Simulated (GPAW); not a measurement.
# O K-edge XANES of AlHO2 (delta-AlOOH, Pmn2_1), part 2 of 3

How does the O K edge of AlHO2 (delta-AlOOH, Pmn2_1) move when the bonds are compressed or stretched?

GPAW 26.7.0; X-ray absorption from dipole matrix elements to empty bands, plane-wave PAW LDA.

So far. Step 2 (Ground state of the crystal): The mesh shows a gap of 5.91 eV, so the hole is first treated in a charged cell, without the excited electron.

## (4) Spectrum with FCH, O atom 3

The holes are 5.1 Å apart. In GPAW the data set carries the hole's charge, so charge=0 means a charged cell and charge=-1 a neutral one. The excited electron is left out and a uniform background balances the charge. After the field has converged, empty bands are computed with the density fixed and the dipole matrix elements are summed.

The absorber has 1 H at 1.05 Å, 2 Al at 1.96 Å and 1 Al at 2.03 Å (distorted tetrahedral, site symmetry m).

xas.py

```python
import numpy as np
from ase import Atoms
from ase.parallel import parprint, paropen
from gpaw import GPAW, PW, FermiDirac, Mixer, MixerDif, setup_paths
from gpaw.test import gen
setup_paths.insert(0, '.')
gen('O', name='fch1s', xcname='LDA', corehole=(1, 0, 1), write_xml=True)
from gpaw.mpi import world
world.barrier()

atoms = Atoms('Al4O8H4',
    cell=[[-2.83203, 4.22417, 0],
     [-2.83203, -4.22417, 0],
     [2.83203, 0, 4.71247]],
    scaled_positions=[[0.13745, 0.86255, 0.5],
     [0.63745, 0.36255, 0.5],
     [0.36255, 0.63745, 0],
     [0.86255, 0.13745, 0],
     [0.6761, 0.6769, 0.853],
     [0.1761, 0.1769, 0.853],
     [0.1769, 0.1761, 0.353],
     [0.6769, 0.6761, 0.353],
     [0.07735, 0.57865, 0.156],
     [0.57735, 0.07865, 0.156],
     [0.57865, 0.07735, 0.656],
     [0.07865, 0.57735, 0.656],
     [0.3416, 0.1418, 0.9834],
     [0.8416, 0.6418, 0.9834],
     [0.6418, 0.8416, 0.4834],
     [0.1418, 0.3416, 0.4834]],
    pbc=True)
atoms.calc = calc = GPAW(legacy_gpaw=True, mode=PW(500), xc='LDA', setups={4: 'fch1s'},
    kpts={'size': (4, 4, 4), 'gamma': True}, occupations=FermiDirac(0.02),
    charge=0, mixer=Mixer(0.1, 5, 50), maxiter=150,
    convergence={'density': 0.0001}, txt='scf.txt')
energy = atoms.get_potential_energy() + calc.get_reference_energy()
ef = calc.get_fermi_level()
out = dict(energy=energy, fermi=ef, forces=atoms.get_forces().tolist())
parprint(f'all-electron energy {energy:.4f} eV, Fermi level {ef:.4f} eV')
ev = np.array([[calc.get_eigenvalues(k, s) for k in range(len(calc.get_ibz_k_points()))] for s in range(calc.get_number_of_spins())])
out['homo'], out['lumo'], out['counts'] = ev[ev < ef].max(), ev[ev > ef].min(), sorted(set((ev < ef).sum((0, 2)).tolist()))
out['filled'] = (ev[:, 0] < ef).sum(1).tolist()

from ase.units import Ha
from gpaw.xas import dipole_matrix_elements
nb = int(calc.get_number_of_electrons() / 2) + 70
top, nb = nb, nb + 8 + nb // 12
nscf = calc.fixed_density(kpts={'size': (5, 5, 5), 'gamma': True}, nbands=nb,
    convergence={'bands': top, 'eigenstates': 1e-5}, maxiter=60, txt='nscf.txt')
cell = atoms.cell.array
ops = [cell.T @ U.T @ np.linalg.inv(cell.T) for U in nscf.wfs.kd.symmetry.op_scc]
filled = [32]  # bands filled in the ground state, by spin
E = np.arange(-6, 34, 0.1)
fwhm = np.interp(E, [4, 25], [0.9, 3.5])
Y, X, zero, highest = 0, 0, 1e9, 1e9
for spin in range(nscf.get_number_of_spins()):
    wfs = nscf.wfs
    A = dipole_matrix_elements(wfs.setups[4])
    eps = np.zeros((wfs.kd.nibzkpts, nb))
    d = np.zeros((3, A.shape[1], wfs.kd.nibzkpts, nb), complex)
    for kpt in wfs.kpt_u:
        if kpt.s == spin and 4 in kpt.P_ani:
            eps[kpt.k] = kpt.eps_n * Ha
            d[:, :, kpt.k] = (kpt.weight * wfs.nspins / 2) ** 0.5 * np.inner(A, kpt.P_ani[4])
    world.sum(eps)
    world.sum(d)
    T = np.einsum('amkn,bmkn->abkn', d, d.conj()).real
    T = sum(np.einsum('ai,ijkn,bj->abkn', R, T, R) for R in ops) / len(ops)
    empty = np.ones_like(eps, bool) & (np.arange(nb) >= filled[spin])
    zero, highest = min(zero, eps[empty].min()), min(highest, eps[:, top - 1].min())
    lines = [(eps, T, empty)] if spin == 0 else lines + [(eps, T, empty)]
for eps, T, empty in lines:
    f = np.einsum('aakn->akn', T).reshape(3, -1)
    x = eps.ravel() - zero
    w = np.interp(x, E, fwhm) / 2.35482
    g = np.exp(-0.5 * ((E[:, None] - x) / w) ** 2) / (w * (2 * np.pi) ** 0.5)
    Y = Y + (f * empty.ravel()) @ g.T
    X = X + (f * ~empty.ravel()) @ g.T
out.update(E=E.round(2).tolist(), xas=Y.tolist(), xes=X.tolist(), zero=zero, valid=highest - zero, nk=len(eps), nb=nb)
for i in range(0, len(E), 10):
    parprint(f'{E[i]:7.2f}', *(f'{v:10.3e}' for v in Y[:, i]))
import json
with paropen('out.json', 'w') as f:
    json.dump(out, f)
```

Started as:

```console
> OMP_NUM_THREADS=1 mpirun -n 2 gpaw python xas.py
```

Numbers of over 12 decimals in the logs are rounded to 6 here.

The log of the run:

```text
Input parameters:
  convergence: {density: 0.0001}
  kpts: {gamma: True,
         size: (4, 4, 4)}
  maxiter: 150
  mixer: {backend: pulay,
          beta: 0.1,
          method: separate,
          nmaxold: 5,
          weight: 50}
  mode: {ecut: 500.0,
         name: pw}
  occupations: {fixmagmom: False,
                name: fermi-dirac,
                width: 0.02}
  setups: {4: fch1s}

Initialize ...

[... PAW data sets ...]

Reference energy: -42034.798884  # eV

Spin-paired calculation

[... convergence settings ...]
Symmetries present (total): 1
  [... symmetry matrices ...]

64 k-points: 4 x 4 x 4 Monkhorst-Pack grid + [1/8,1/8,1/8]
36 k-points in the irreducible part of the Brillouin zone
       k-points in crystal coordinates                weights
   0:     0.00000000    0.00000000    0.00000000          1/64
   1:     0.00000000    0.00000000    0.25000000          2/64
   2:     0.00000000    0.00000000    0.50000000          1/64
   3:     0.00000000    0.25000000   -0.25000000          2/64
   4:     0.00000000    0.25000000    0.00000000          2/64
   5:     0.00000000    0.25000000    0.25000000          2/64
   6:     0.00000000    0.25000000    0.50000000          2/64
   7:     0.00000000    0.50000000    0.00000000          1/64
   8:     0.00000000    0.50000000    0.25000000          2/64
   9:     0.00000000    0.50000000    0.50000000          1/64
          ...
  35:     0.50000000    0.50000000    0.50000000          1/64

Wave functions: Plane wave expansion
  Cutoff energy: 500.000 eV
  Number of coefficients (min, max): 2845, 2893
  Pulay-stress correction: 0.000000 eV/Ang^3 (de/decut=0.000000)
  Using FFTW library
  Wavefunction extrapolation:
    Improved wavefunction reuse through dual PAW basis

Occupation numbers: Fermi-Dirac:
  width: 0.0200  # eV

Eigensolver
   Davidson(niter=2)

Densities:
  Coarse grid: 27*27*30 grid
  Fine grid: 54*54*60 grid
  Total Charge: 1.000000

Density mixing:
  Method: separate
  Backend: pulay
  Linear mixing parameter: 0.1
  old densities: 5
  Width of damping distribution: 1.1
  Damping of long wavelength oscillations: 50

[... Hamiltonian set-up ...]
Number of atoms: 16
Number of atomic orbitals: 52
Number of bands in calculation: 43
Number of valence electrons: 64
Bands to converge: occupied

... initialized

Initializing position-dependent things.

Density initialized from atomic densities
Creating initial wave functions:
  43 bands from LCAO basis set

             H      H
            O    O O

             Al
        HO    OHO
          All

        Al O

Atomic positions and initial magnetic moments

Positions:
   0 Al    -1.416015   -3.062946    2.356235    ( 0.0000,  0.0000,  0.0000)
   1 Al    -1.416015    1.161224    2.356235    ( 0.0000,  0.0000,  0.0000)
   2 Al    -2.832030   -1.161224    0.000000    ( 0.0000,  0.0000,  0.0000)
   3 Al    -2.832030    3.062946    0.000000    ( 0.0000,  0.0000,  0.0000)
   4 O     -1.416015   -0.003379    4.019737    ( 0.0000,  0.0000,  0.0000)
   5 O      1.416015   -0.003379    4.019737    ( 0.0000,  0.0000,  0.0000)
   6 O     -0.000000    0.003379    1.663502    ( 0.0000,  0.0000,  0.0000)
[...]
13 H     -1.416015    0.843989    4.634243    ( 0.0000,  0.0000,  0.0000)
  14 H     -2.832030   -0.843989    2.278008    ( 0.0000,  0.0000,  0.0000)
  15 H     -0.000000   -0.843989    2.278008    ( 0.0000,  0.0000,  0.0000)

Unit cell:
           periodic     x           y           z      points  spacing
  1. axis:    yes   -2.832030    4.224170    0.000000    27     0.1559
  2. axis:    yes   -2.832030   -4.224170    0.000000    27     0.1559
  3. axis:    yes    2.832030    0.000000    4.712470    30     0.1571

  Lengths:   5.085667   5.085667   5.497978
  Angles:  106.669065 106.669065 112.321459

Effective grid spacing dv^(1/3) = 0.1728

iter:   1  -145.861061
iter:   2  -141.815036   -1.41  -0.80
iter:   3  -136.530420   -1.02  -0.90
iter:   4  -136.459051   -2.00  -1.23
iter:   5  -136.376471   -2.15  -1.45
iter:   6  -136.365496   -2.84  -2.21
iter:   7  -136.347663c  -3.60  -2.23
iter:   8  -136.347997c  -3.79  -2.61
iter:   9  -136.345671c  -4.17  -2.78
iter:  10  -136.345616c  -6.20  -3.28
iter:  11  -136.345582c  -5.97  -3.43
iter:  12  -136.345602c  -5.72  -3.59
iter:  13  -136.345581c  -5.79  -3.55
iter:  14  -136.345573c  -6.50  -3.79
iter:  15  -136.345570c  -6.95  -4.09c
iter:  16  -136.345570c  -7.94c -4.33c

Converged after 16 iterations.

Dipole moment: (14.448617, -0.033054, 2.606752) |e|*Ang

Energy contributions relative to reference atoms: (reference = -42034.798884)

Kinetic:        +79.653605
Potential:      -94.558730
External:        +0.000000
XC:            -121.633673
Entropy (-ST):   -0.000000
Local:           +0.193229
SIC:             +0.000000
--------------------------
Free energy:   -136.345570
Extrapolated:  -136.345570

Showing only first 2 kpts
 Kpt  Band  Eigenvalues  Occupancy
  0    30      4.86968    2.00000
  0    31      5.27581    2.00000
  0    32     10.46529    0.00000
  0    33     13.84787    0.00000

  1    30      4.74693    2.00000
  1    31      4.78945    2.00000
  1    32     11.30444    0.00000
[...]
Fermi level: 6.19088

Gap: 5.189 eV
Transition (v -> c):
  (s=0, k=0, n=31, [0.00, 0.00, 0.00]) -> (s=0, k=0, n=32, [0.00, 0.00, 0.00])
No difference between direct/indirect transitions

Forces in eV/Ang:
  0 Al   -0.00000   -0.29007    0.09023
  1 Al    0.00000    1.59514   -2.54576
  2 Al    1.96492   -1.55797    0.92749
  3 Al   -1.96492   -1.55797    0.92750
  4 O     0.00047   -0.64534   -0.83370
  5 O    -0.00018   -0.06734    0.00212
  6 O    -0.17325    0.07575   -0.07582
[...]
13 H    -0.00001    3.66836    2.44696
 14 H    -0.27191   -0.33093   -0.06125
 15 H     0.27190   -0.33093   -0.06124
Scalar-relativistic atomic LDA calculation for O (Oxygen, Z=8)
Core hole in 1s state (1s occupation: 1.0)
300 radial gridpoints.
|------------------------------------------------|
|------------------------------------------------|
[... the atom generator's iteration count ...]

Energy contributions:
-------------------------
Kinetic:      +54.046737
XC:            -5.876031
Potential:   -102.458324
-------------------------
Total:        -54.287618

state      eigenvalue         ekin         rmax
-----------------------------------------------
1s^1.0 :   -21.731873    30.611423        0.127
2s^2.0 :    -1.594915     4.066245        0.801
2p^4.0 :    -1.067100     3.825706        0.682
-----------------------------------------------
(units: Bohr and Hartree)

Generating PAW setup
Kinetic energy of the core from tauc = 30.636371
Cutoffs:
rc(s)=1.300
rc(p)=1.130
rc(d)=1.170
rc(vbar)=1.300
rc(comp)=1.260
rc(nct)=1.300

Kinetic energy of the core states: 30.611423
Charge: 1.0
Core electrons: 1.0
Valence electrons: 6.0
Pseudo-core charge: 0.000198
Shape function alpha=6.299
Pseudo-electron charge 5.280306
state    eigenvalue         norm
--------------------------------
2s(2) :    -1.594915     1.065643
*s    :    -0.594915
2p(4) :    -1.067100     0.787205
*p    :    -0.067100
*d    :     0.000000
--------------------------------

Diagonalizing with gridspacing h=0.050

state   all-electron     PAW
-------------------------------
2s:      -1.594915    -1.596334
2p:      -1.067100    -1.073375
*d:                   -0.060686
*f:                   -0.013559
-------------------------------
all-electron energy -42171.1445 eV, Fermi level 6.1909 eV
[...]
31.00  6.107e-05  4.394e-05  5.015e-05
  32.00  6.032e-05  5.034e-05  5.384e-05
  33.00  5.412e-05  5.714e-05  5.650e-05
```

It took 4.4 min on 2 MPI ranks of Arm Neoverse V2, shared host; peak memory 0.58 GiB.

The O K spectrum, O atom 3, full core hole (charged cell) (energy from the lowest empty level; intensity scaled to a mean of 1 over the first 20 eV; polarised curves are means over the symmetry-equivalent atoms):

| E (eV) | isotropic | ε ∥ x | ε ∥ y | ε ∥ z |
| --- | --- | --- | --- | --- |
| -2.0 | 0.00 | 0.00 | 0.00 | 0.00 |
| -0.5 | 0.00 | 0.00 | 0.00 | 0.00 |
| 1.0 | 0.10 | 0.10 | 0.08 | 0.12 |
| 2.5 | 0.73 | 0.62 | 0.57 | 0.99 |
| 4.0 | 4.19 | 3.75 | 5.22 | 3.61 |
| 5.5 | 1.74 | 1.39 | 1.70 | 2.13 |
| 7.0 | 2.67 | 2.12 | 3.17 | 2.71 |
| 8.5 | 1.28 | 0.99 | 1.80 | 1.04 |
| 10.0 | 0.55 | 0.55 | 0.62 | 0.48 |
| 11.5 | 0.30 | 0.30 | 0.22 | 0.38 |
| 13.0 | 0.23 | 0.39 | 0.09 | 0.21 |
| 14.5 | 0.34 | 0.55 | 0.17 | 0.31 |
| 16.0 | 0.38 | 0.38 | 0.36 | 0.41 |
| 17.5 | 0.43 | 0.36 | 0.50 | 0.44 |
| 19.0 | 0.48 | 0.45 | 0.53 | 0.46 |
| 20.5 | 0.53 | 0.57 | 0.52 | 0.51 |
| 22.0 | 0.59 | 0.67 | 0.56 | 0.56 |
| 23.5 | 0.57 | 0.67 | 0.53 | 0.51 |
| 25.0 | 0.49 | 0.60 | 0.41 | 0.45 |
| 26.5 | 0.48 | 0.60 | 0.38 | 0.47 |
| 28.0 | 0.52 | 0.63 | 0.41 | 0.52 |

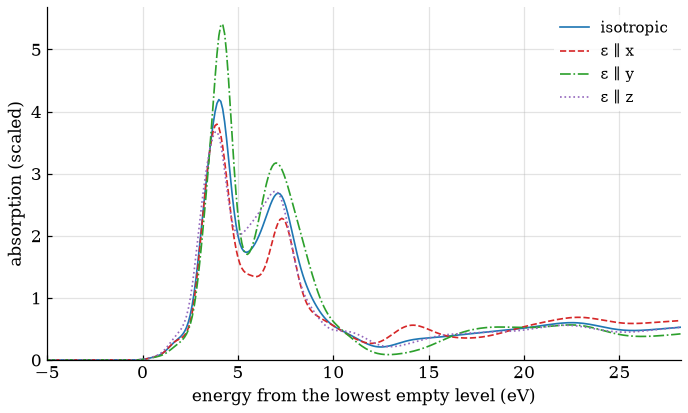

The O K edge, O atom 3, full core hole (charged cell): main maxima at 4.0, 7.1 and 22.5 eV.

Main maxima below 24 eV (height): 4.0 eV (4.19), 7.1 eV (2.69) and 22.5 eV (0.60). A K edge sees empty p states on the absorber.

The hole costs E(hole) − E(ground) = 527.79 eV, and the lowest empty level of the hole cell on the spectrum's mesh lies at 10.47 eV, which puts the zero at 538.25 eV. One term is added: -8.83 eV, since the hole is spin-paired here and a spin-polarised one costs that much less in the free atom (computed apart). The photon energy is then 529.42 eV. The functional and the charged cell's background leave an error in such absolute values: in the free atom LDA prices this hole 4.1 eV below PBE (computed apart), and PBE is itself good to a few eV.

## (5) Reference energy of the supercell

The cell and mesh change for the next run, so it gets a reference energy of its own.

The cell differs from the one that the last finished run ended in (a 5.086 → 4.982 Å, b 5.086 → 4.982 Å, c 5.498 → 5.386 Å).

scf.py

```python
import numpy as np
from ase import Atoms
from ase.parallel import parprint, paropen
from gpaw import GPAW, PW, FermiDirac, Mixer, MixerDif, setup_paths
from gpaw.test import gen
setup_paths.insert(0, '.')
gen('O', name='nch1s', xcname='LDA', corehole=(1, 0, 0), write_xml=True)
from gpaw.mpi import world
world.barrier()

atoms = Atoms('Al4O8H4',
    cell=[[-2.77421725, 4.13793825, 0],
     [-2.77421725, -4.13793825, 0],
     [2.77421725, 0, 4.61627015]],
    scaled_positions=[[0.13745, 0.86255, 0.5],
     [0.63745, 0.36255, 0.5],
     [0.36255, 0.63745, 0],
     [0.86255, 0.13745, 0],
     [0.6761, 0.6769, 0.853],
     [0.1761, 0.1769, 0.853],
     [0.1769, 0.1761, 0.353],
     [0.6769, 0.6761, 0.353],
     [0.07735, 0.57865, 0.156],
     [0.57735, 0.07865, 0.156],
     [0.57865, 0.07735, 0.656],
     [0.07865, 0.57735, 0.656],
     [0.3416, 0.1418, 0.9834],
     [0.8416, 0.6418, 0.9834],
     [0.6418, 0.8416, 0.4834],
     [0.1418, 0.3416, 0.4834]],
    pbc=True)
atoms.calc = calc = GPAW(legacy_gpaw=True, mode=PW(500), xc='LDA', setups={4: 'nch1s'},
    kpts={'size': (5, 5, 5), 'gamma': True}, occupations=FermiDirac(0.02),
    charge=0, mixer=Mixer(0.1, 5, 50), maxiter=150,
    convergence={'density': 0.0001}, txt='scf.txt')
energy = atoms.get_potential_energy() + calc.get_reference_energy()
ef = calc.get_fermi_level()
out = dict(energy=energy, fermi=ef, forces=atoms.get_forces().tolist())
parprint(f'all-electron energy {energy:.4f} eV, Fermi level {ef:.4f} eV')
ev = np.array([[calc.get_eigenvalues(k, s) for k in range(len(calc.get_ibz_k_points()))] for s in range(calc.get_number_of_spins())])
out['homo'], out['lumo'], out['counts'] = ev[ev < ef].max(), ev[ev > ef].min(), sorted(set((ev < ef).sum((0, 2)).tolist()))
out['filled'] = (ev[:, 0] < ef).sum(1).tolist()
import json
with paropen('out.json', 'w') as f:
    json.dump(out, f)
```

Started as:

```console
> OMP_NUM_THREADS=1 mpirun -n 2 gpaw python scf.py
```

The log of the run:

```text
Input parameters:
  convergence: {density: 0.0001}
  kpts: {gamma: True,
         size: (5, 5, 5)}
  maxiter: 150
  mixer: {backend: pulay,
          beta: 0.1,
          method: separate,
          nmaxold: 5,
          weight: 50}
  mode: {ecut: 500.0,
         name: pw}
  occupations: {fixmagmom: False,
                name: fermi-dirac,
                width: 0.02}
  setups: {4: nch1s}

Initialize ...

[...]
--------------------------------
2s(2) :    -0.872866     1.079797
*s    :     0.127134
2p(4) :    -0.337925     0.876472
*p    :     0.662075
*d    :     0.000000
--------------------------------

Diagonalizing with gridspacing h=0.050

state   all-electron     PAW
-------------------------------
2s:      -0.872866    -0.873954
2p:      -0.337925    -0.341740
*d:                    0.050276
*f:                    0.077289
-------------------------------
all-electron energy -42698.7693 eV, Fermi level 7.3144 eV
[key lines of the parts left out:]
Converged after 15 iterations.
Dipole moment: (14.619187, 0.000000, 2.186369) |e|*Ang
Free energy:   -113.303668
Fermi level: 7.31437
```

Elapsed: 95 s, on 2 MPI ranks; peak memory 0.34 GiB; 3.2 min of CPU time.

Reference energy: -42698.769 eV with the cores included.

## (6) Spectrum with FCH, O atom 3

Shorter bonds are expected to push antibonding states and scattering resonances up, and longer ones down; the cell is scaled to test that.

Changed against the first core-hole run: volume scale from 1 to 0.94; the field's mesh follows (4×4×4 to 5×5×5).

Changes to xas.py since step 4:

```diff
@@ -11,5 +11,5 @@
 atoms = Atoms('Al4O8H4',
-    cell=[[-2.83203, 4.22417, 0],
-     [-2.83203, -4.22417, 0],
-     [2.83203, 0, 4.71247]],
+    cell=[[-2.77421725, 4.13793825, 0],
+     [-2.77421725, -4.13793825, 0],
+     [2.77421725, 0, 4.61627015]],
     scaled_positions=[[0.13745, 0.86255, 0.5],
@@ -32,3 +32,3 @@
 atoms.calc = calc = GPAW(legacy_gpaw=True, mode=PW(500), xc='LDA', setups={4: 'fch1s'},
-    kpts={'size': (4, 4, 4), 'gamma': True}, occupations=FermiDirac(0.02),
+    kpts={'size': (5, 5, 5), 'gamma': True}, occupations=FermiDirac(0.02),
     charge=0, mixer=Mixer(0.1, 5, 50), maxiter=150,
@@ -45,5 +45,5 @@
 from gpaw.xas import dipole_matrix_elements
-nb = int(calc.get_number_of_electrons() / 2) + 70
+nb = int(calc.get_number_of_electrons() / 2) + 66
 top, nb = nb, nb + 8 + nb // 12
-nscf = calc.fixed_density(kpts={'size': (5, 5, 5), 'gamma': True}, nbands=nb,
+nscf = calc.fixed_density(kpts={'size': (6, 6, 6), 'gamma': True}, nbands=nb,
     convergence={'bands': top, 'eigenstates': 1e-5}, maxiter=60, txt='nscf.txt')
```

Started as:

```console
> OMP_NUM_THREADS=1 mpirun -n 2 gpaw python xas.py
```

The log of the run:

```text
Input parameters:
  convergence: {density: 0.0001}
  kpts: {gamma: True,
         size: (5, 5, 5)}
  maxiter: 150
  mixer: {backend: pulay,
          beta: 0.1,
          method: separate,
          nmaxold: 5,
          weight: 50}
  mode: {ecut: 500.0,
         name: pw}
  occupations: {fixmagmom: False,
                name: fermi-dirac,
                width: 0.02}
  setups: {4: fch1s}

Initialize ...

[...]
*p    :    -0.067100
*d    :     0.000000
--------------------------------

Diagonalizing with gridspacing h=0.050

state   all-electron     PAW
-------------------------------
2s:      -1.594915    -1.596334
2p:      -1.067100    -1.073375
*d:                   -0.060686
*f:                   -0.013559
-------------------------------
all-electron energy -42171.6305 eV, Fermi level 7.1420 eV
[...]
32.00  6.125e-05  4.430e-05  5.028e-05
  33.00  5.813e-05  4.999e-05  5.252e-05
[key lines of the parts left out:]
Converged after 16 iterations.
Dipole moment: (14.426854, -0.031241, 2.536792) |e|*Ang
Free energy:   -136.831581
Fermi level: 7.14201
```

It took 7 min on 2 MPI ranks; peak memory 0.78 GiB; 14 min of CPU time.

| E (eV) | first run | this run |
| --- | --- | --- |
| -2.0 | 0.00 | 0.00 |
| -1.0 | 0.00 | 0.00 |
| 0.0 | 0.01 | 0.01 |
| 1.0 | 0.10 | 0.12 |
| 2.0 | 0.38 | 0.44 |
| 3.0 | 1.87 | 2.10 |
| 4.0 | 4.19 | 4.01 |
| 5.0 | 2.00 | 2.02 |
| 6.0 | 1.93 | 2.16 |
| 7.0 | 2.67 | 2.64 |
| 8.0 | 1.84 | 1.62 |
| 9.0 | 0.93 | 0.90 |
| 10.0 | 0.55 | 0.54 |
| 11.0 | 0.38 | 0.40 |
| 12.0 | 0.23 | 0.24 |
| 13.0 | 0.23 | 0.23 |
| 14.0 | 0.32 | 0.31 |
| 15.0 | 0.36 | 0.36 |
| 16.0 | 0.38 | 0.39 |
| 17.0 | 0.42 | 0.41 |
| 18.0 | 0.45 | 0.43 |
| 19.0 | 0.48 | 0.44 |
| 20.0 | 0.51 | 0.47 |
| 21.0 | 0.56 | 0.50 |
| 22.0 | 0.59 | 0.55 |
| 23.0 | 0.59 | 0.57 |
| 24.0 | 0.54 | 0.55 |
| 25.0 | 0.49 | 0.50 |
| 26.0 | 0.48 | 0.47 |

This run also has another mesh (6×6×6 against 5×5×5), so the 7 % r.m.s. difference can't be laid on the changed setting alone. The highest intensity below 16 eV goes from 4.0 eV (4.19) to 4.0 eV (4.01).

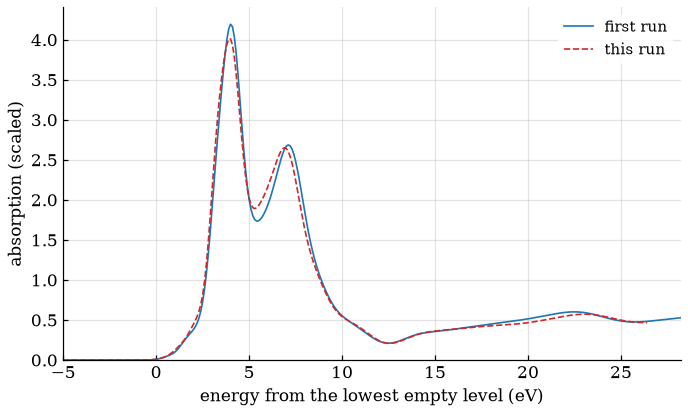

The effect of the change (volume scale from 1 to 0.94).

The photon energy of the zero moves by +0.73 eV.

(Part 2 of 3 ends here.)

[Banner, clock and machine lines of the logs are left out without a mark of their own.]

[Logs are printed without paths, hosts, clocks, repeated set-up lines and the standing remarks that a program may print on its own settings, such as how far it seeks lower states.]

[Hosts, paths, dates, database ids (printed as entryN), source tags and the programs' standing remarks are cut or masked in the printed files.]

[Lists of maxima count a maximum above −3 eV only where it reaches 4 % of the highest in the window and stands out from its surroundings by 2 % of it (1.5 % where it reaches 55 %); shoulders and weaker maxima are passed over, and of the rest the first, up to two pre-edge ones and the few strongest are named.]
